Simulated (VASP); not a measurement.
# Electron bands of PtS₂

PtS₂ in the trigonal space group P3̄m1, a = 3.543 Å and c = 5.039 Å. The plot shows bands computed with TB-mBJ in VASP (a plane-wave cutoff of 350 eV and 9 × 9 × 4 k-points). Dots are the computed points. Zero is the top of the valence band.

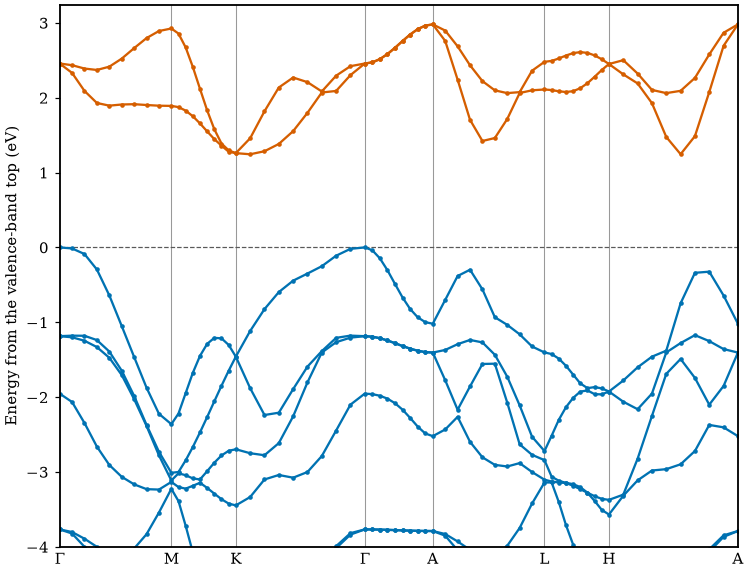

Along this path the valence-band top lies at Γ and the conduction-band bottom between K and Γ (about 11 % of the way from K). The gap between them is 1.24 eV and indirect; the smallest vertical gap is 1.83 eV, between A and H (about 33 % of the way from A). Another minimum, between A and H (about 44 % of the way from A), lies only 1 meV higher. Spin–orbit coupling is left out; with Pt in the crystal it would split and shift some of these bands, gaps included.

Cost of the run (VASP, SCF and bands, TB-mBJ, PtS2, 3 atoms, k-mesh 9×9×4, cutoff 350 eV): 50 s of wall time on 4 MPI ranks of AMD EPYC 7R43 (Zen 3), shared host.
